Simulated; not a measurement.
# Run report: CuW$_{7}$S$_{16}$ (charge −1), geometry relaxation (part 1 of 3)

- system: CuW$_{7}$S$_{16}$ (defect cell, 24 atoms in the cell, total charge −1)
- method: DFT PBE+D3(BJ), scalar-relativistic, plane waves, PAW, spin-polarised

The structure derives from a Materials Project entry. It belongs to a series of runs on one base structure; here: Cu on a W site (d), charge -1, atoms relaxed at the host's cell, started again with a moment of 2 μB.

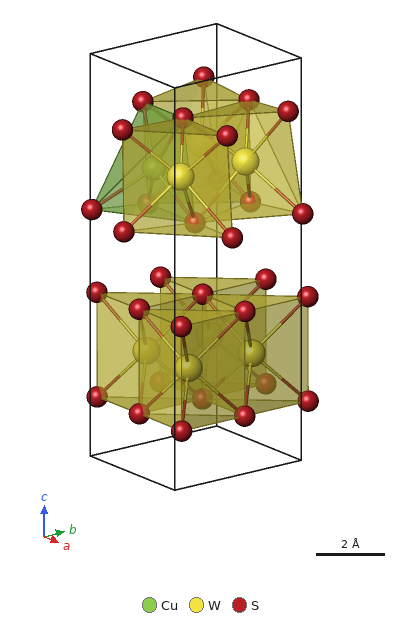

Figure 1. The structure as given in the input (polyhedral view of the cell of the calculation, seen slightly off an axis; polyhedra are completed across the faces of the cell).

The input
```yaml
crystal:
  lattice:
    - [-6.3081952792, 0.0, 0.0]
    - [3.1540976396, -5.4630573638, 0.0]
    - [0.0, 0.0, 12.1424799523]
  atoms:
    - { symbol: Cu, position: [0.3773601786, 0.2527557078, 0.7283866203], spin: 2.0 }
    - { symbol: W, position: [0.3220687322, 0.663638072, 0.7544353038] }
    - { symbol: W, position: [0.8306311298, 0.1592551292, 0.7533221938] }
    - { symbol: W, position: [0.8435644848, 0.663626959, 0.7544426578] }
    - { symbol: W, position: [0.1671338113, 0.3319182684, 0.250920694] }
    - { symbol: W, position: [0.1668668251, 0.8316727586, 0.2503502297] }
    - { symbol: W, position: [0.6668520581, 0.331916886, 0.250921994] }
    - { symbol: W, position: [0.6665501391, 0.8310361378, 0.2503369853] }
    - { symbol: S, position: [0.3337084601, 0.1653522375, 0.1209639828] }
    - { symbol: S, position: [0.3330913408, 0.6642475974, 0.1204645974] }
    - { symbol: S, position: [0.8337802069, 0.1654926065, 0.1204785312] }
    - { symbol: S, position: [0.833218624, 0.6642467297, 0.1204629732] }
    - { symbol: S, position: [0.1500111936, 0.3558455354, 0.6136972442] }
    - { symbol: S, position: [0.1928621155, 0.8837274656, 0.6375784924] }
    - { symbol: S, position: [0.7077812175, 0.3558308088, 0.6137170558] }
    - { symbol: S, position: [0.6629262702, 0.8238363889, 0.6267948776] }
    - { symbol: S, position: [0.3335282109, 0.1649938473, 0.3808559275] }
    - { symbol: S, position: [0.3336069073, 0.6659385787, 0.3807194584] }
    - { symbol: S, position: [0.8329881566, 0.1639105386, 0.3802309643] }
    - { symbol: S, position: [0.8343957182, 0.6659399757, 0.3807211264] }
    - { symbol: S, position: [0.1653050226, 0.3051574832, 0.8720296291] }
    - { symbol: S, position: [0.1495135813, 0.797055844, 0.8950269842] }
    - { symbol: S, position: [0.6418434778, 0.3051333638, 0.8720304805] }
    - { symbol: S, position: [0.6585834887, 0.8151774472, 0.8803438184] }
  host:
    lattice:
      - [3.1540976396, 0.0, 0.0]
      - [-1.5770488198, 2.7315286819, 0.0]
      - [0.0, 0.0, 12.1424799523]
    atoms:
      - { symbol: W, position: [0.3333333333, 0.6666666667, 0.7500135161] }
      - { symbol: W, position: [0.6666666667, 0.3333333333, 0.2499864839] }
      - { symbol: S, position: [0.3333333333, 0.6666666667, 0.1203027779] }
      - { symbol: S, position: [0.6666666667, 0.3333333333, 0.6203295902] }
      - { symbol: S, position: [0.3333333333, 0.6666666667, 0.3796704098] }
      - { symbol: S, position: [0.6666666667, 0.3333333333, 0.8796972221] }
total_charge: -1
basis:
  ecutwfc: 420
  xc_grid: 2
kpoints:
  mp_grid: { grid: [3, 3, 2], shift: [0.0, 0.0, 0.5] }
hamiltonian:
  xc: pbe
  dispersion: d3bj
scf:
  occupations: { method: gaussian, width: 0.01 }
output:
  forces: true
  stress: false
  eigenvalues: true
  populations: true
  charged_corrections:
    defect_position: [0.33333333, 0.16666667, 0.75001352]
    epsilon: [[14.173, 0.0, 0.0], [0.0, 14.173, 0.0], [0.0, 0.0, 6.6586]]
  write_density: true
  write_potential: true
  elf: true
  volumetric_format: npy
magnetization:
  spin_polarized: true
relax:
  adjacent_minimum: "off"
  f_tol: 0.025
  max_steps: 45
```

Run as:
```bash
dft run input.yaml --threads 4 --pin off --max-ram 10240MiB --backend cpu --events-out ev --progress --plain --runs-dir out
```

The program's output
```
Engine: dft, x86_64-unknown-linux-gnu
Pseudopotentials: kind: paw
Pseudopotential: Cu, paw, valence charge 19, recommended cutoff 420 eV (normal), Cu.paw
Pseudopotential: W, paw, valence charge 14, recommended cutoff 420 eV (normal), W.paw
Pseudopotential: S, paw, valence charge 6, recommended cutoff 420 eV (normal), S.paw
Functional definition: PBE
  parameter kappa = 0.804
  parameter beta = 0.06672455060314922
  exchange = pbe_x(kappa = kappa, mu = beta*pi^2/3)
  correlation = pbe_c(beta = beta)
Crystal: 24 atoms, lattice volume = 418.455 Å³
Basis set: ecut = 420 eV, 8237 PW (Γ), exchange–correlation on 90×90×180 points (8 copies of the dense FFT grid, shifted against one another)
Bands: 132, of which v1, the nominal top of the filled ones, is band 107 counted from 1 (106 counted from 0)
Symmetry: 1 space group operations
Space group: P1 (ITA 1), of the structure as read, at distance tolerance 7.5e-5 Å
Magnetic group: BNS 1.1 (UNI 1), of the structure as read, at distance tolerance 7.5e-5 Å
k-points: 9 of 18 (time reversal used)
Non-local potential: Cu, projectors of the file, l = 0: 3, l = 1: 2, l = 2: 3, l = 3: 1
Non-local potential: W, projectors of the file, l = 0: 3, l = 1: 2, l = 2: 2, l = 3: 1
Non-local potential: S, projectors of the file, l = 0: 2, l = 1: 2, l = 2: 2
PAW form: soft (Blöchl's): semilocal exchange-correlation on the pseudo side does not see the compensation charge
PAW one-centre angular grid: Cu, 590 points (default); XC on 64 Gauss nodes
PAW one-centre angular grid: W, 590 points (default); XC on 64 Gauss nodes
PAW one-centre angular grid: S, 110 points (default); XC on 64 Gauss nodes
Starting moments: Σ|m| = 2 μB on 1 of 24 sites
Initial wavefunctions: pseudopotential atomic-orbital guess
Functional: x = pbe(κ = 0.804, μ = 0.2195149727645171), c = pbe(β = 0.06672455060314922)
SCF iter   1: F=—  HF=-93770.672533 eV  |F-HF|=—  |Δ(HF+E_count)|=         —  Δρ=5.77e-2 (↑4.88e-2 ↓5.77e-2)  dr2=6.42e1  dr2_m=7.22e0  M=0.063 μB ∫|m|=0.335 μB  β_m=0.30  ethr=3.10e-3  ⟨swp⟩=6.0  Hψ=9258  notcnv=0
preconditioner: auto → Kerker (q_TF=auto, 2.440 Å⁻¹)  [metal: Δε(μ)=0.008 eV  Ē_g=8.876 eV  σ=0.010 eV  W_gap=0.43  n_scr=110 (ndim 8)  ℏωp=22.2 eV  f_vac=0.001  D(μ)=10.67/eV (n_scr^D=68)]
spin=Collinear: Kerker preconditioning applied to the charge; magnetization (m = ρ↑ − ρ↓) channel mixes plain (no charge-response kernel on spin).
SCF iter   2: F=—  HF=-93766.787937 eV  |F-HF|=—  |Δ(HF+E_count)|=    3.88e0  Δρ=3.91e-2 (↑3.91e-2 ↓2.58e-2)  dr2=1.80e1  dr2_m=2.63e0  M=0.667 μB ∫|m|=0.730 μB  β_m=0.30  ethr=3.10e-3  ⟨swp⟩=2.7  Hψ=3904  notcnv=0  defer=332
preconditioner: auto → Resta (q_TF=auto, 2.440 Å⁻¹)  ε∞=7.7  [insulator: Δε(μ)=0.012 eV  Ē_g=8.565 eV  σ=0.010 eV  W_gap=0.62  n_scr=110 (ndim 8)  ℏωp=22.2 eV  f_vac=0.001  D(μ)=16.17/eV (n_scr^D=136)  ε∞_Penn≈7.7]
spin=Collinear: Resta preconditioning applied to the charge; magnetization (m = ρ↑ − ρ↓) channel mixes plain (no charge-response kernel on spin).
SCF iter   3: F=—  HF=-93765.278345 eV  |F-HF|=—  |Δ(HF+E_count)|=    1.51e0  Δρ=3.29e-2 (↑1.75e-2 ↓3.29e-2)  dr2=6.30e0  dr2_m=2.15e0  M=0.222 μB ∫|m|=0.318 μB  β_m=0.30  ethr=3.10e-3  ⟨swp⟩=2.8  Hψ=5403  notcnv=0  defer=345
SCF iter   4: F=—  HF=-93764.853194 eV  |F-HF|=—  |Δ(HF+E_count)|=   4.25e-1  Δρ=1.97e-2 (↑1.97e-2 ↓1.58e-2)  dr2=2.23e0  dr2_m=1.08e0  M=0.000 μB ∫|m|=0.299 μB  β_m=0.30  ethr=2.94e-3  ⟨swp⟩=2.6  Hψ=2820  notcnv=0  defer=354
SCF iter   5: F=—  HF=-93764.545040 eV  |F-HF|=—  |Δ(HF+E_count)|=   3.08e-1  Δρ=1.32e-2 (↑1.32e-2 ↓1.25e-2)  dr2=4.01e-1  dr2_m=6.06e-1  M=0.000 μB ∫|m|=0.242 μB  β_m=0.30  ethr=1.04e-3  ⟨swp⟩=3.4  Hψ=4355  notcnv=0  defer=309
SCF iter   6: F=—  HF=-93764.525361 eV  |F-HF|=—  |Δ(HF+E_count)|=   1.97e-2  Δρ=1.04e-2 (↑9.06e-3 ↓1.04e-2)  dr2=2.49e-1  dr2_m=3.51e-1  M=0.000 μB ∫|m|=0.191 μB  β_m=0.30  ethr=1.88e-4  ⟨swp⟩=3.7  Hψ=2441  notcnv=0  defer=309
SCF iter   7: F=—  HF=-93764.485735 eV  |F-HF|=—  |Δ(HF+E_count)|=   3.96e-2  Δρ=7.81e-3 (↑6.73e-3 ↓7.81e-3)  dr2=4.98e-2  dr2_m=2.00e-1  M=0.000 μB ∫|m|=0.156 μB  β_m=0.30  ethr=1.16e-4  ⟨swp⟩=3.9  Hψ=4134  notcnv=0  defer=317
Mixer restart at iter 7: flushing history
spin-set hold released at iteration 7 (site moments contracting): the magnetisation degrees of freedom join the quasi-Newton model from the next iteration; the mixer history was flushed
SCF iter   8: F=—  HF=-93764.493836 eV  |F-HF|=—  |Δ(HF+E_count)|=   8.10e-3  Δρ=5.50e-3 (↑5.50e-3 ↓5.50e-3)  dr2=2.53e-2  dr2_m=1.14e-1  M=0.000 μB ∫|m|=0.129 μB  β_m=0.65  ethr=2.33e-5  ⟨swp⟩=2.5  Hψ=2740  notcnv=0  defer=308
SCF iter   9: F=—  HF=-93764.528593 eV  |F-HF|=—  |Δ(HF+E_count)|=   3.48e-2  Δρ=4.01e-3 (↑2.97e-3 ↓4.01e-3)  dr2=1.56e-1  dr2_m=1.08e-3  M=0.000 μB ∫|m|=0.036 μB  β_m=0.46  ethr=1.18e-5  ⟨swp⟩=3.1  Hψ=4421  notcnv=0  defer=308
SCF iter  10: F=—  HF=-93764.505301 eV  |F-HF|=—  |Δ(HF+E_count)|=   2.33e-2  Δρ=6.46e-4 (↑6.46e-4 ↓4.54e-4)  dr2=5.00e-3  dr2_m=9.14e-5  M=0.000 μB ∫|m|=0.031 μB  β_m=0.42  ethr=1.18e-5  ⟨swp⟩=3.0  Hψ=4315  notcnv=0  defer=308
SCF iter  11: F=—  HF=-93764.504626 eV  |F-HF|=—  |Δ(HF+E_count)|=   6.76e-4  Δρ=1.83e-4 (↑1.78e-4 ↓1.83e-4)  dr2=9.09e-4  dr2_m=4.06e-5  M=0.000 μB ∫|m|=0.024 μB  β_m=0.71  ethr=2.34e-6  ⟨swp⟩=2.0  Hψ=3085  notcnv=0  defer=308
SCF iter  12: F=—  HF=-93764.504715 eV  |F-HF|=—  |Δ(HF+E_count)|=   8.89e-5  Δρ=9.32e-5 (↑9.32e-5 ↓7.55e-5)  dr2=2.74e-4  dr2_m=3.36e-6  M=0.000 μB ∫|m|=0.009 μB  β_m=0.71  ethr=4.25e-7  ⟨swp⟩=2.0  Hψ=2934  notcnv=0  defer=308
SCF iter  13: F=—  HF=-93764.504713 eV  |F-HF|=—  |Δ(HF+E_count)|=   2.08e-6  Δρ=5.55e-5 (↑4.20e-5 ↓5.55e-5)  dr2=1.08e-4  dr2_m=9.86e-7  M=0.000 μB ∫|m|=0.004 μB  β_m=0.59  ethr=1.28e-7  ⟨swp⟩=2.0  Hψ=3081  notcnv=0  defer=308
SCF iter  14: F=—  HF=-93764.504704 eV  |F-HF|=—  |Δ(HF+E_count)|=   8.63e-6  Δρ=3.21e-5 (↑3.21e-5 ↓2.21e-5)  dr2=9.84e-6  dr2_m=6.08e-7  M=0.000 μB ∫|m|=0.003 μB  β_m=0.80  ethr=7.30e-9  ⟨swp⟩=17.0  Hψ=22926  notcnv=0
SCF iter  15: F=—  HF=-93764.504706 eV  |F-HF|=—  |Δ(HF+E_count)|=   2.51e-6  Δρ=1.97e-5 (↑1.97e-5 ↓1.84e-5)  dr2=5.82e-6  dr2_m=5.94e-8  M=0.000 μB ∫|m|=0.001 μB  β_m=0.69  ethr=4.60e-9  ⟨swp⟩=11.0  Hψ=17860  notcnv=0
SCF iter  16: F=-93764.504706 eV  HF=-93764.504706 eV  |F-HF|=2.28e-8  |Δ(HF+E_count)|=   7.03e-7  Δρ=2.48e-6 (↑2.48e-6 ↓2.39e-6)  dr2=4.36e-8  dr2_m=1.68e-8  M=0.000 μB ∫|m|=0.001 μB  ethr=2.72e-9  ⟨swp⟩=10.8  Hψ=17369  notcnv=0
WARN: the starting moments were not kept: the SCF closed with an absolute magnetisation of 7.4e-4 μB, where they sum to 2 μB in size (1 site). That is at most 0.1 of that sum. Measured as dr2_m measures the in/out step, that magnetisation stands 2.4e-8 eV from none, at or under the dr2_threshold of 1.6e-5 eV: it is no larger than a step whose dr2_m would equal this threshold. The system may hold no moment; this SCF shows only that its start led to no more than that. To try another start: raise the starting moments (crystal.atoms[].spin, magnetization.per_species, magnetization.initial_magnetization, or on a non-collinear deck that types none of these the spinor_matrix: blocks that start its atoms; where the total moment is fixed, keep their sum and leave initial_magnetization as it is; typed ones take the place of any that the run laid by itself, positive ones on a crystal's lanthanoids without a Hubbard term where scf.initial_density.shell_occupations: [] is typed) or, if the notice of its spin-set hold's release reads "site moments contracting" or "site moments show no strong build", lengthen the hold (scf.mixing.spin_hold: { on: { confirm: 4 } }). Each may lead to a state that holds a moment. A second SCF, from the converged charge density, with the starting moments and any scf.initial_density.shell_occupations laid on it anew, would have followed, and was not run: the deck does not ask for one (magnetization.retry_lost_moments is false, the default). To let it run, set magnetization.retry_lost_moments: true and run the deck again, where that key's refused combinations let it; where memory then withholds it, that run's warning says so.
SCF 1 converged in 16 iterations: F = -93764.504706 eV  dr2 = 4.36e-8
  greatest PAW one-centre occupation: 1.000 electrons in one spin orbital (limit 2), on the Cu atom at site 0 (counted from 0), in its partial waves of l = 0
relax step   1: F+E_penalty+E_count = -93764.50470573 eV  Δ(F+E_penalty+E_count) = +0.000e0 eV  max|allowed force component| = 1.112e-2 eV/Å  Δτ_max = 0.0000 Å  (16 SCF iters, dr2 threshold 1.56e-5 eV, accepted)
Initial density: handed on by an earlier stage of this run
Starting moments: Σ|m| = 2 μB on 1 of 24 sites; this step starts from the density that it was given
Initial wavefunctions: those handed on with the density
iter 1 solved again at ethr=2.04e-11 eV; its pass at ethr=3.10e-3 eV (dr2=4.37e-8 eV) is discarded
```

The PBE+D3(BJ) relaxation behind this (24 atoms in its input) took 41 s (wall time) on 4 threads of AMD EPYC 9R45 (Zen 5), with a peak memory of 1.8 GiB. The machine was shared, so the time is rough. The program was a development build.
